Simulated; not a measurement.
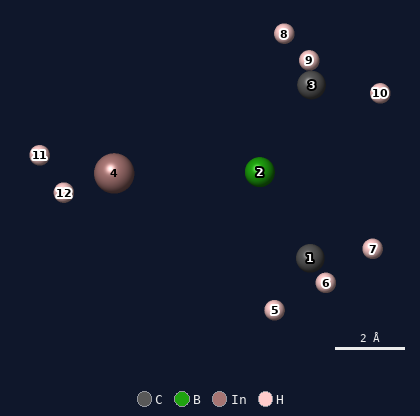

The structure (ball-and-stick view, seen on its broad side; atoms are numbered from 1 in the order of the input). Sticks are drawn by distance; a stretched bond gets none, so the picture shows separate pieces.

# C$_{2}$H$_{8}$BIn: single-point calculation

The run: single-point calculation of C$_{2}$H$_{8}$BIn. Method and program: UKS wB97X/ANO-RCC-VTZP.

Some settings of this run were made unusual or wrong on purpose. The geometry comes from this level: PBE0-D4/def2-TZVP. Figures and captions count atoms from 1; the log counts them from 0 in places.

## Input
```yaml
crystal:
  periodic: [false, false, false]
  atoms:
    - {symbol: C, position_ang: [0.100271, 2.588930, -1.603506]}
    - {symbol: B, position_ang: [0.105524, 0.133929, 0.039962]}
    - {symbol: C, position_ang: [1.921717, -0.021594, 2.364835]}
    - {symbol: In, position_ang: [-2.475249, -3.142797, -0.931763]}
    - {symbol: H, position_ang: [-0.411162, 2.371435, -3.590145]}
    - {symbol: H, position_ang: [-1.394879, 3.770161, -0.759119]}
    - {symbol: H, position_ang: [1.847496, 3.689945, -1.458760]}
    - {symbol: H, position_ang: [1.319633, -1.221267, 3.931296]}
    - {symbol: H, position_ang: [3.651841, -0.903175, 1.607647]}
    - {symbol: H, position_ang: [2.496648, 1.828158, 3.095499]}
    - {symbol: H, position_ang: [-1.560951, -5.719722, -2.757855]}
    - {symbol: H, position_ang: [-5.600907, -3.373984, 0.061908]}
basis:
  gaussian: {orbitals: ANO-RCC-VTZP}
magnetization: {spin_polarized: true, initial_magnetization: 0}
hamiltonian: {xc: {name: wB97X}}
scf: {lower_state_search: off}
output: {forces: true}
```

Launched with:
```bash
dft run in.yaml --threads 4 --pin off --events-out ev --progress --plain --max-ram 10444MiB
```

## What the program printed
```
Functional definition: wB97X
  name "wB97X"
  cite "Chai & Head-Gordon, J. Chem. Phys. 128, 084106 (2008) doi:10.1063/1.2834918"
  cite "Becke, J. Chem. Phys. 107, 8554 (1997) doi:10.1063/1.475007"
  parameter omega = 0.3/bohr
  parameter cx = 0.157706
  parameter cx1 = 0.726479
  parameter cx2 = 1.04760
  parameter cx3 = -5.70635
  parameter cx4 = 13.2794
  parameter css1 = -4.33879
  parameter css2 = 18.2308
  parameter css3 = -31.7430
  parameter css4 = 17.2901
  parameter cos1 = 2.37031
  parameter cos2 = -11.3995
  parameter cos3 = 6.58405
  parameter cos4 = -3.78132
  # The coefficients of nought are those of the uniform gas.
  exchange = spin_sum(e_x_unif_sr(omega)*poly(b97_u_x, 1 - cx, cx1, cx2, cx3, cx4)) + cx*exact_x_sr(omega)
      + exact_x_lr(omega)
  correlation = spin_sum(e_c_pw_same_spin*poly(b97_u_same, 1, css1, css2, css3, css4))
      + integral(e_c_pw_opposite_spin*poly(b97_u_opposite, 1, cos1, cos2, cos3, cos4))
these checks for a lower state are left out or cut short: stability, starts, cluster_reference, orbital_swaps, neighbouring_geometries, increment
1871 factors; their error is unknown
467 factors; integrals over basis functions are off by at most 6.3e-5 eV
mean field evaluation 1: about -162869.6813 eV, gradient 1.3e1 eV
mean field evaluation 2: about -162861.8287 eV, gradient 2.9e1 eV
mean field evaluation 4: about -162872.6941 eV, gradient 1.1e1 eV
mean field evaluation 8: about -162874.4669 eV, gradient 2.5e-1 eV
mean field evaluation 16: about -162874.4799 eV, gradient 2.0e-2 eV
mean field evaluation 32: about -162878.3300 eV, gradient 8.9e-3 eV
mean field -162878.33000287 eV, -5985.6682247081 hartree, gradient 2.9e-6 eV, S^2 3.848626; 0 other end points of the search recorded, 0 dependent functions left out
the calculation of the forces begins
reference -162878.32991561 eV, -5985.6682215012 hartree; 37, 37 occupied and 233, 233 virtual orbitals, 1871 factors
Total energy: -162878.32991561 eV, -5985.6682215012 hartree
Relativity: scalar
Atom 0 at     0.100271     2.588930    -1.603506 Å, force    -0.407700     1.255673    -0.707568 eV/Å
Atom 1 at     0.105524     0.133929     0.039962 Å, force     0.600823     0.762790     0.226167 eV/Å
Atom 2 at     1.921717    -0.021594     2.364835 Å, force     1.076621    -0.405939     0.958488 eV/Å
Atom 3 at    -2.475249    -3.142797    -0.931763 Å, force    -0.510141    -0.646651    -0.191369 eV/Å
Atom 4 at    -0.411162     2.371435    -3.590145 Å, force     0.529146     0.236810     2.032593 eV/Å
Atom 5 at    -1.394879     3.770161    -0.759119 Å, force     1.425998    -1.132473    -0.813686 eV/Å
Atom 6 at     1.847496     3.689945    -1.458760 Å, force    -1.634234    -1.071968    -0.129341 eV/Å
Atom 7 at     1.319633    -1.221267     3.931296 Å, force     0.627607     1.235346    -1.596190 eV/Å
Atom 8 at     3.651841    -0.903175     1.607647 Å, force    -1.657671     0.836785     0.727560 eV/Å
Atom 9 at     2.496648     1.828158     3.095499 Å, force    -0.574988    -1.735328    -0.703450 eV/Å
Atom 10 at    -1.560951    -5.719722    -2.757855 Å, force    -0.107533     0.547008     0.355977 eV/Å
Atom 11 at    -5.600907    -3.373984     0.061908 Å, force     0.632072     0.117947    -0.159182 eV/Å
Dipole moment:     0.147346     0.186131     0.054922 e Å
Checks for a lower state left out: stability, starts, cluster_reference, orbital_swaps, neighbouring_geometries, increment
```

## What the run reported

- outcome: converged
- total energy: −162878.3299 eV
- ⟨S²⟩: 3.849
- largest force (length of the vector): 2.114 eV/Å
- dipole moment: 1.17 D
- hardware: 4 threads of INTEL XEON PLATINUM @ 2.10GHz, 23 GiB of memory available, shared host
- wall time: 25 s (CPU time 91 s)
- peak memory: 1.7 GiB

The input was spoiled on purpose: the coordinates are scaled as if typed in the wrong unit. The run converged all the same; its numbers are those of the faulty input and shouldn't be used. ⟨S²⟩ is 3.85 against 0.00 for a pure state: the solution is spin-contaminated.

Hardware: 4 threads of Intel Xeon Platinum 8581C. The machine was shared with other jobs. The program was a development build.
